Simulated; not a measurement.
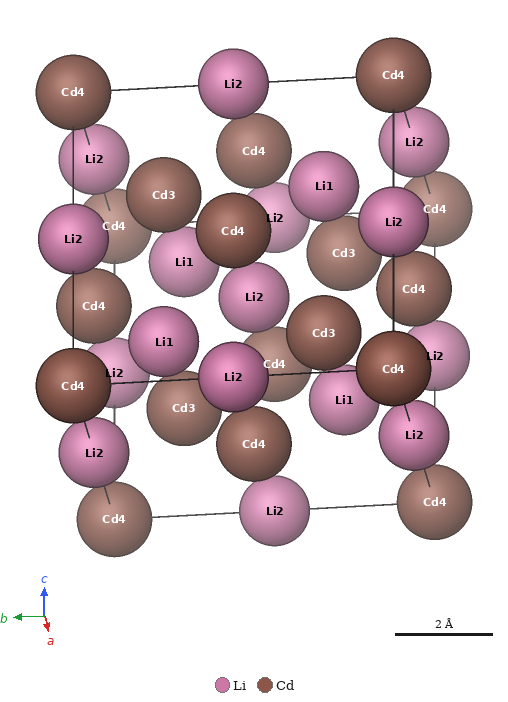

*The input geometry (spheres-only view of the cell 4 times as large as that of the calculation, set on its symmetry axes, seen at an oblique angle; atoms are numbered from 1 in the order of the input).*

# Geometry relaxation of LiCd

The run: geometry relaxation of LiCd (Fd-3m, 4 atoms in the cell). Method and program: DFT, PBE, PAW with the program's default frozen-core files, scalar-relativistic, no spin polarisation.

The structure derives from a Materials Project entry. It belongs to a series of runs on one base structure; here: cell and atoms relaxed, PAW files. Figures and captions count atoms from 1; the log counts them from 0 in places.

### Log
```
Engine: dft, aarch64-unknown-linux-gnu
Pseudopotentials: kind: paw
Pseudopotential: Li, paw, valence charge 3, recommended cutoff 420 eV (normal), Li.paw
Pseudopotential: Cd, paw, valence charge 20, recommended cutoff 420 eV (normal), Cd.paw
Functional definition: PBE
  parameter kappa = 0.804
  parameter beta = 0.06672455060314922
  exchange = pbe_x(kappa = kappa, mu = beta*pi^2/3)
  correlation = pbe_c(beta = beta)
Crystal: 4 atoms, lattice volume = 74.013 Å³
Basis set: ecut = 420 eV, 1459 PW (Γ), exchange–correlation on 64×64×64 points (8 copies of the dense FFT grid, shifted against one another)
Bands: 28, of which v1, the nominal top of the filled ones, is band 23 counted from 1 (22 counted from 0)
Symmetry: 48 space group operations
Space group: Fd-3m (ITA 227), of the structure as read, at distance tolerance 4.2e-5 Å
k-points: 35 of 729
Non-local potential: Li, projectors of the file, l = 0: 3, l = 1: 2, l = 2: 1
Non-local potential: Cd, projectors of the file, l = 0: 3, l = 1: 2, l = 2: 2, l = 3: 1
PAW form: soft (Blöchl's): semilocal exchange-correlation on the pseudo side does not see the compensation charge
PAW one-centre angular grid: Li, 110 points (default); XC on 64 Gauss nodes
PAW one-centre angular grid: Cd, 590 points (default); XC on 64 Gauss nodes
Initial density: superposition of atomic densities (neutral atoms: chi_scale 0, normalization atom), corrected by the library's trained network
Initial wavefunctions: pseudopotential atomic-orbital guess
Functional: x = pbe(κ = 0.804, μ = 0.2195149727645171), c = pbe(β = 0.06672455060314922)
SCF iter   1: F=—  HF=-16919.330579 eV  |F-HF|=—  |Δ(HF+E_count)|=         —  Δρ=8.49e-4  dr2=1.14e-3  ethr=1.77e-3  ⟨swp⟩=6.2  Hψ=3795  notcnv=0
preconditioner: auto → Kerker (q_TF=auto, 2.520 Å⁻¹)  [metal: Δε(μ)=0.068 eV  Ē_g=11.289 eV  σ=0.050 eV  W_gap=0.30  n_scr=14 (ndim 8)  ℏωp=22.0 eV  f_vac=0.000  D(μ)=1.11/eV (n_scr^D=8)]
SCF iter   2: F=—  HF=-16919.331017 eV  |F-HF|=—  |Δ(HF+E_count)|=   4.38e-4  Δρ=5.41e-4  dr2=5.43e-4  ethr=2.48e-6  ⟨swp⟩=2.1  Hψ=1598  notcnv=0
SCF iter   3: F=—  HF=-16919.330892 eV  |F-HF|=—  |Δ(HF+E_count)|=   1.24e-4  Δρ=2.12e-4  dr2=8.71e-5  ethr=1.18e-6  ⟨swp⟩=2.0  Hψ=1064  notcnv=0
SCF iter   4: F=—  HF=-16919.330850 eV  |F-HF|=—  |Δ(HF+E_count)|=   4.29e-5  Δρ=6.76e-5  dr2=2.77e-6  ethr=1.89e-7  ⟨swp⟩=2.5  Hψ=1392  notcnv=0
SCF iter   5: F=—  HF=-16919.330850 eV  |F-HF|=—  |Δ(HF+E_count)|=   4.50e-7  Δρ=1.86e-5  dr2=1.57e-7  ethr=6.01e-9  ⟨swp⟩=3.0  Hψ=1714  notcnv=0
SCF iter   6: F=-16919.330850 eV  HF=-16919.330850 eV  |F-HF|=3.99e-9  |Δ(HF+E_count)|=   2.35e-7  Δρ=3.63e-6  dr2=8.94e-9  ethr=2.17e-10  ⟨swp⟩=3.9  Hψ=2804  notcnv=0
SCF 1 converged in 6 iterations: F = -16919.330850 eV  dr2 = 8.94e-9
  greatest PAW one-centre occupation: 1.000 electrons in one spin orbital (limit 2), on the Cd atom at site 3 (counted from 0), in its partial waves of l = 0
relax step   1: F+E_penalty+E_count = -16919.33085023 eV  Δ(F+E_penalty+E_count) = +0.000e0 eV  max|allowed force component| = 1.850e-17 eV/Å  Δτ_max = 0.0000 Å  P = +1.125 GPa  Ω = 74.013 Å³  (6 SCF iters, dr2 threshold 1.00e-7 eV, accepted)
Crystal: 4 atoms, lattice volume = 76.960 Å³
Initial density: handed on by an earlier stage of this run
Initial wavefunctions: those handed on with the density
iter 1 solved again at ethr=1.55e-5 eV; its pass at ethr=3.10e-3 eV (dr2=7.12e-3 eV) is discarded
SCF iter   1: F=—  HF=-16919.339928 eV  |F-HF|=—  |Δ(HF+E_count)|=         —  Δρ=2.20e-3  dr2=7.60e-3  ethr=1.55e-5  ⟨swp⟩=1.0  Hψ=4746  notcnv=0
preconditioner: auto → Kerker (q_TF=auto, 2.504 Å⁻¹)  [metal: Δε(μ)=0.088 eV  Ē_g=11.201 eV  σ=0.050 eV  W_gap=0.39  n_scr=14 (ndim 8)  ℏωp=21.6 eV  f_vac=0.000  D(μ)=1.19/eV (n_scr^D=8)]
SCF iter   2: F=—  HF=-16919.338050 eV  |F-HF|=—  |Δ(HF+E_count)|=   1.88e-3  Δρ=1.09e-3  dr2=2.50e-3  ethr=1.55e-5  ⟨swp⟩=2.0  Hψ=1425  notcnv=0
SCF iter   3: F=—  HF=-16919.337168 eV  |F-HF|=—  |Δ(HF+E_count)|=   8.81e-4  Δρ=4.15e-4  dr2=4.25e-4  ethr=5.44e-6  ⟨swp⟩=2.0  Hψ=1072  notcnv=0
SCF iter   4: F=—  HF=-16919.337002 eV  |F-HF|=—  |Δ(HF+E_count)|=   1.67e-4  Δρ=1.47e-4  dr2=2.34e-5  ethr=9.25e-7  ⟨swp⟩=2.0  Hψ=1410  notcnv=0
SCF iter   5: F=—  HF=-16919.336969 eV  |F-HF|=—  |Δ(HF+E_count)|=   3.24e-5  Δρ=5.41e-5  dr2=1.99e-6  ethr=5.08e-8  ⟨swp⟩=2.1  Hψ=1396  notcnv=0
SCF iter   6: F=-16919.336969 eV  HF=-16919.336969 eV  |F-HF|=6.29e-9  |Δ(HF+E_count)|=   7.49e-8  Δρ=9.92e-6  dr2=8.02e-8  ethr=8.70e-10  ⟨swp⟩=4.0  Hψ=3138  notcnv=0
SCF 2 converged in 6 iterations: F = -16919.336969 eV  dr2 = 8.02e-8
relax step   2: F+E_penalty+E_count = -16919.33696919 eV  Δ(F+E_penalty+E_count) = -6.119e-3 eV  max|allowed force component| = 6.418e-17 eV/Å  Δτ_max = 0.0000 Å  P = -0.327 GPa  Ω = 76.960 Å³  energy of the carried Pulay correction = -7.107e-4 eV  (6 SCF iters, dr2 threshold 4.00e-7 eV, accepted)
Crystal: 4 atoms, lattice volume = 76.276 Å³
iter 1 solved again at ethr=5.49e-7 eV; its pass at ethr=3.10e-3 eV (dr2=2.52e-4 eV) is discarded
SCF iter   1: F=—  HF=-16919.338048 eV  |F-HF|=—  |Δ(HF+E_count)|=         —  Δρ=5.04e-4  dr2=3.87e-4  ethr=5.49e-7  ⟨swp⟩=2.0  Hψ=4662  notcnv=0
preconditioner: auto → Kerker (q_TF=auto, 2.508 Å⁻¹)  [metal: Δε(μ)=0.083 eV  Ē_g=11.153 eV  σ=0.050 eV  W_gap=0.37  n_scr=14 (ndim 8)  ℏωp=21.7 eV  f_vac=0.000  D(μ)=1.15/eV (n_scr^D=8)]
SCF iter   2: F=—  HF=-16919.337952 eV  |F-HF|=—  |Δ(HF+E_count)|=   9.61e-5  Δρ=2.45e-4  dr2=1.24e-4  ethr=5.49e-7  ⟨swp⟩=2.6  Hψ=1432  notcnv=0
SCF iter   3: F=—  HF=-16919.337886 eV  |F-HF|=—  |Δ(HF+E_count)|=   6.54e-5  Δρ=9.58e-5  dr2=2.21e-5  ethr=2.71e-7  ⟨swp⟩=2.0  Hψ=1072  notcnv=0
SCF iter   4: F=—  HF=-16919.337878 eV  |F-HF|=—  |Δ(HF+E_count)|=   8.09e-6  Δρ=3.29e-5  dr2=1.18e-6  ethr=4.81e-8  ⟨swp⟩=2.0  Hψ=1409  notcnv=0
SCF iter   5: F=-16919.337878 eV  HF=-16919.337878 eV  |F-HF|=2.12e-8  |Δ(HF+E_count)|=   3.39e-7  Δρ=1.14e-5  dr2=8.92e-8  ethr=5.83e-10  ⟨swp⟩=4.0  Hψ=3092  notcnv=0
SCF 3 converged in 5 iterations: F = -16919.337878 eV  dr2 = 8.92e-8
relax step   3: F+E_penalty+E_count = -16919.33787786 eV  Δ(F+E_penalty+E_count) = -9.087e-4 eV  max|allowed force component| = 4.510e-17 eV/Å  Δτ_max = 0.0000 Å  P = -0.019 GPa  Ω = 76.276 Å³  energy of the carried Pulay correction = -5.481e-4 eV  (5 SCF iters, dr2 threshold 2.68e-7 eV, accepted)
Initial wavefunctions: pseudopotential atomic-orbital guess (no wavefunctions were taken with the density)
iter 1 solved again at ethr=2.73e-8 eV; its pass at ethr=3.10e-3 eV (dr2=1.26e-5 eV) is discarded
SCF iter   1: F=—  HF=-16919.338395 eV  |F-HF|=—  |Δ(HF+E_count)|=         —  Δρ=8.41e-5  dr2=7.75e-7  ethr=2.73e-8  ⟨swp⟩=3.1  Hψ=6007  notcnv=0
preconditioner: auto → Kerker (q_TF=auto, 2.508 Å⁻¹)  [metal: Δε(μ)=0.083 eV  Ē_g=11.169 eV  σ=0.050 eV  W_gap=0.37  n_scr=14 (ndim 8)  ℏωp=21.7 eV  f_vac=0.000  D(μ)=1.16/eV (n_scr^D=8)]
SCF iter   2: F=—  HF=-16919.338385 eV  |F-HF|=—  |Δ(HF+E_count)|=   1.00e-5  Δρ=3.98e-5  dr2=1.72e-7  ethr=1.69e-9  ⟨swp⟩=2.0  Hψ=1702  notcnv=0
SCF iter   3: F=—  HF=-16919.338389 eV  |F-HF|=—  |Δ(HF+E_count)|=   3.86e-6  Δρ=1.09e-5  dr2=2.49e-8  ethr=3.73e-10  ⟨swp⟩=3.0  Hψ=1553  notcnv=0
SCF iter   4: F=—  HF=-16919.338389 eV  |F-HF|=—  |Δ(HF+E_count)|=   2.23e-7  Δρ=1.47e-6  dr2=2.42e-9  ethr=5.41e-11  ⟨swp⟩=2.0  Hψ=1415  notcnv=0
SCF iter   5: F=—  HF=-16919.338389 eV  |F-HF|=—  |Δ(HF+E_count)|=   1.59e-9  Δρ=3.80e-7  dr2=1.42e-10  ethr=5.27e-12  ⟨swp⟩=2.0  Hψ=1099  notcnv=0
SCF iter   6: F=-16919.338389 eV  HF=-16919.338389 eV  |F-HF|=0.00e0  |Δ(HF+E_count)|=  2.18e-11  Δρ=5.22e-8  dr2=4.09e-12  ethr=1.00e-12  ⟨swp⟩=4.0  Hψ=2852  notcnv=0
SCF 4 converged in 6 iterations: F = -16919.338389 eV  dr2 = 4.09e-12
relax step   4: F+E_penalty+E_count = -16919.33838907 eV  Δ(F+E_penalty+E_count) = -5.112e-4 eV  max|allowed force component| = 5.811e-17 eV/Å  Δτ_max = 0.0000 Å  P = -0.023 GPa  Ω = 76.276 Å³  stress off target by 2.31e-2 GPa  SCF on the basis re-selected at this cell (its energy is not comparable with the rows above)  (6 SCF iters)
```

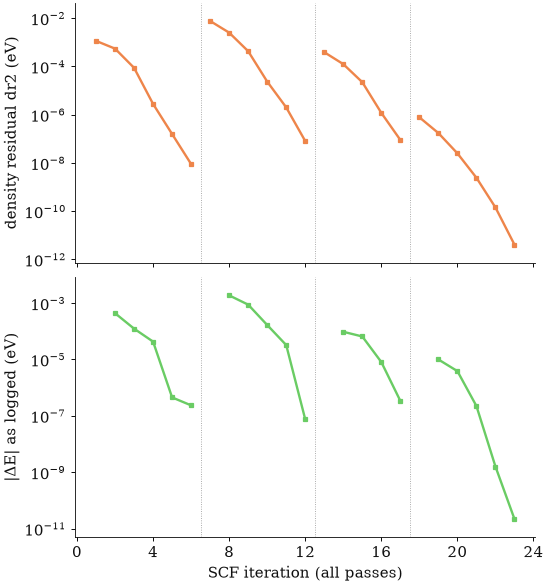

*Convergence of the self-consistent field: density residual dr2 and size of the energy change against the SCF iteration. The dotted lines part the SCF passes of the relaxation: geometry steps, rejected trials and re-solves on a re-selected basis.*

The passes take 6, 6, 5 and 6 iterations.

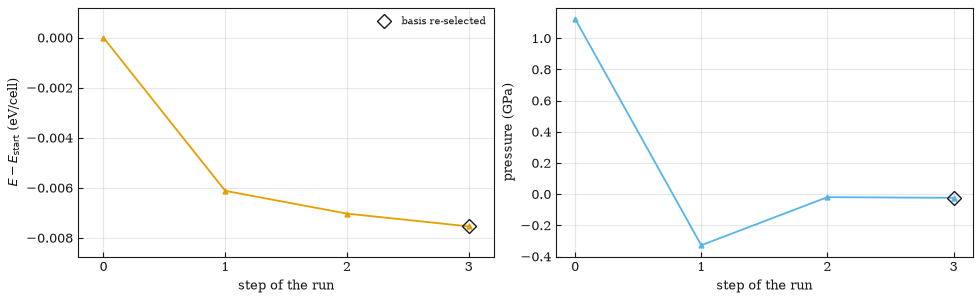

*Progress of the relaxation, step by step (the first geometry is step 0 here and step 1 in the log).*

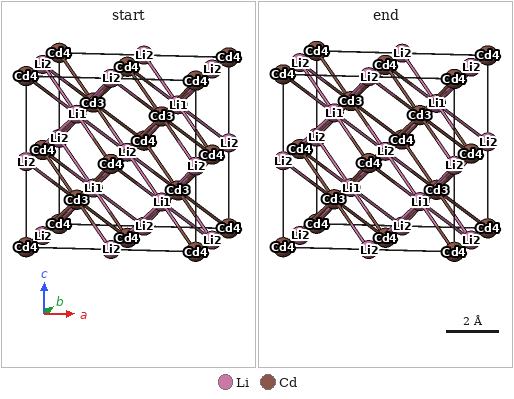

*Before (left) and after (right) the relaxation, at one scale (ball-and-stick view of the cell 4 times as large as that of the calculation, set on its symmetry axes, seen slightly off an axis).*

The energy falls by 7.0 meV per cell of the calculation in 2 geometry steps. All forces vanish by symmetry, so only the cell relaxes. Pressure: 1.13 GPa at the start and −0.02 GPa at the end. The atoms keep their places relative to the cell (all moves are under 0.005 Å). The drawn cell changes as follows: a = b = c 6.665 → 6.732 Å (+1.0 %); the volume changes by +3.1 %. Among the contacts that change: Li1–Li2 2.886 → 2.915 Å, Cd3–Cd4 2.886 → 2.915 Å, Li1–Cd4 2.886 → 2.915 Å. The space group stays Fd-3m (No. 227). A last SCF at the same geometry on a re-selected plane-wave basis shifts the energy by −0.5 meV per cell of the calculation. (Atoms are counted from 1 in the order of the input.)

```
basis re-selected at this cell: Δ(F+E_penalty+E_count) = -5.112e-4 eV, ΔP = -0.004 GPa vs the last step (what re-selecting the basis moved, of the pressure what is left beyond the Pulay correction that the steps carried, after the strain that the cell walked since its last selection, with what the two solves' SCF thresholds leave and, on support functions, any second-order correction that the steps lacked; it is no measure of the basis error at this ecutwfc). This SCF's stress stands 2.31e-2 GPa from its target on what of the cell is left free (relax.cell.stress_tol is 5.00e-2 GPa) and its largest allowed force component is 5.81e-17 eV/Å (relax.f_tol is 5.00e-3 eV/Å): within both
SCF converged after 6 iterations
Free energy (F): -16919.338389 eV
Harris-Foulkes:  -16919.338389 eV  (|F-HF|=0.00e0)
Internal energy: -16919.328839 eV  (E = F + TS)
E sigma→0 (E₀):  -16919.333614 eV
Entropy (-TS):   -0.009550 eV (-2.387 meV/atom)
Fermi energy:    8.856259 eV
--- Per-component energies (eV) ---
  E_band       = -1144.959165
  E_kinetic    = 1052.566172
  E_local      = -7756.844535  (includes V_loc(G=0)·N_el)
  E_nonlocal   = -4.002749
  E_hartree    = 3567.347134
  E_xc         = -375.998263
  E_vxc        = -472.415026  (∫ρ·V_xc dr)
  E_paw        = -8204.288694  (= ΣΔE_a)
  E_vpaw       = -1098.957489  (= ΣTr[D̂ρ^β])
  E_aug_tail   = 0.000074  (compensation charges beyond the density's cutoff)
  E_ewald      = -5198.107978
  E_smearing   = -0.009550  (= −TS)
  E_closure    = -0.000000  (closes the sum)
  Σ components = -16919.338389   (vs F -16919.338389, Δ=0.00e0)
--- Forces (eV/Å), atoms counted from 1 ---
  atom   1  Li     0.00000000     0.00000000    -0.00000000
  atom   2  Li    -0.00000000    -0.00000000     0.00000000
  atom   3  Cd    -0.00000000    -0.00000000     0.00000000
  atom   4  Cd    -0.00000000     0.00000000    -0.00000000
  max |Σ_I F_I| component: 5.55e-17 eV/Å
--- Stress (GPa, compression-positive) ---
       -0.023148       0.000000       0.000000
        0.000000      -0.023148       0.000000
        0.000000       0.000000      -0.023148
  P = ⅓ Tr σ = -0.0231 GPa (-0.231 kbar)
--- Relaxed structure (3 steps of the walk, 3 accepted, 1 SCFs on fresh bases) ---
  F+E_penalty+E_count = -16919.33838907 eV   max|allowed force component| = 5.811e-17 eV/Å   (the final SCF, on the basis selected at the relaxed cell)
  cell:  # Å, volume = 76.2757 Å³
    - [-1.7833802115134564e-34, 3.366035116088515, 3.366035116088515]
    - [3.366035116088515, 1.1464587074015077e-34, 3.366035116088515]
    - [3.366035116088515, 3.366035116088515, -2.4203017156254052e-34]
  atoms:
    - { symbol: Li, position: [0.75, 0.75, 0.75] }
    - { symbol: Li, position: [0.5, 0.5, 0.5] }
    - { symbol: Cd, position: [0.25, 0.25, 0.25] }
    - { symbol: Cd, position: [8.567656647549684e-34, -4.317409639766754e-34, -4.546176475879715e-34] }
```

### Trajectory as extended XYZ (Å, eV, eV/Å), 4 frames, from step=1 to step=4
```
4
Lattice="0.0000 3.3324 3.3324 3.3324 0.0000 3.3324 3.3324 3.3324 0.0000" Properties=species:S:1:pos:R:3:forces:R:3 step=1 energy=-16919.33085 pressure_GPa=1.13
Li    4.9986    4.9986    4.9986    0.0000   0.0000   0.0000
Li    3.3324    3.3324    3.3324    0.0000   0.0000   0.0000
Cd    1.6662    1.6662    1.6662    0.0000   0.0000   0.0000
Cd    0.0000    0.0000    0.0000    0.0000   0.0000   0.0000
4
Lattice="0.0000 3.3761 3.3761 3.3761 0.0000 3.3761 3.3761 3.3761 0.0000" Properties=species:S:1:pos:R:3:forces:R:3 step=2 energy=-16919.33697 pressure_GPa=-0.33
Li    5.0641    5.0641    5.0641    0.0000   0.0000   0.0000
Li    3.3761    3.3761    3.3761    0.0000   0.0000   0.0000
Cd    1.6880    1.6880    1.6880    0.0000   0.0000   0.0000
Cd    0.0000    0.0000    0.0000    0.0000   0.0000   0.0000
4
Lattice="0.0000 3.3660 3.3660 3.3660 0.0000 3.3660 3.3660 3.3660 0.0000" Properties=species:S:1:pos:R:3:forces:R:3 step=3 energy=-16919.33788 pressure_GPa=-0.02
Li    5.0491    5.0491    5.0491    0.0000   0.0000   0.0000
Li    3.3660    3.3660    3.3660    0.0000   0.0000   0.0000
Cd    1.6830    1.6830    1.6830    0.0000   0.0000   0.0000
Cd    0.0000    0.0000    0.0000    0.0000   0.0000   0.0000
4
Lattice="0.0000 3.3660 3.3660 3.3660 0.0000 3.3660 3.3660 3.3660 0.0000" Properties=species:S:1:pos:R:3:forces:R:3 step=4 energy=-16919.33839 pressure_GPa=-0.02
Li    5.0491    5.0491    5.0491    0.0000   0.0000   0.0000
Li    3.3660    3.3660    3.3660    0.0000   0.0000   0.0000
Cd    1.6830    1.6830    1.6830    0.0000   0.0000   0.0000
Cd    0.0000    0.0000    0.0000    0.0000   0.0000   0.0000
```

The run was set up as follows.

### Input file
```yaml
crystal:
  lattice:
    - [0.0, 3.3324203919, 3.3324203919]
    - [3.3324203919, 0.0, 3.3324203919]
    - [3.3324203919, 3.3324203919, 0.0]
  atoms:
    - { symbol: Li, position: [0.75, 0.75, 0.75] }
    - { symbol: Li, position: [0.5, 0.5, 0.5] }
    - { symbol: Cd, position: [0.25, 0.25, 0.25] }
    - { symbol: Cd, position: [0.0, 0.0, 0.0] }
kpoints:
  mp_grid: { grid: [9, 9, 9] }
scf:
  occupations: { method: fermi_dirac, width: 0.05 }
hamiltonian:
  xc: pbe
  pseudopotentials: { kind: paw }
output:
  forces: true
  stress: true
relax:
  f_tol: 0.005
  max_steps: 50
  cell: {}
```

Run as:
```bash
dft run input.yaml --threads 1 --pin off --max-ram 3072MiB --backend cpu --events-out ev --progress --plain --runs-dir out
```

### Key numbers

```json
{"quantity": "outcome", "value": "converged"}
{"quantity": "space group (tolerance 0.01 Å)", "value": "Fd-3m (227)"}
{"quantity": "electrons treated", "value": "46"}
{"quantity": "free energy", "value": "−16919.3384 eV"}
{"quantity": "Fermi energy", "value": "8.856 eV"}
{"quantity": "pressure", "value": "−0.02 GPa"}
{"quantity": "final volume", "value": "76.28 Å³"}
{"quantity": "largest force (length of the vector) at the end", "value": "under 0.001 eV/Å"}
{"quantity": "final cell", "value": "a = 4.760 Å, b = 4.760 Å, c = 4.760 Å, α = 60.00°, β = 60.00°, γ = 60.00°"}
{"quantity": "hardware", "value": "1 thread of Arm Neoverse V1, 24 GiB of memory available, shared host"}
{"quantity": "wall time", "value": "13 s"}
{"quantity": "peak memory", "value": "0.36 GiB"}
```
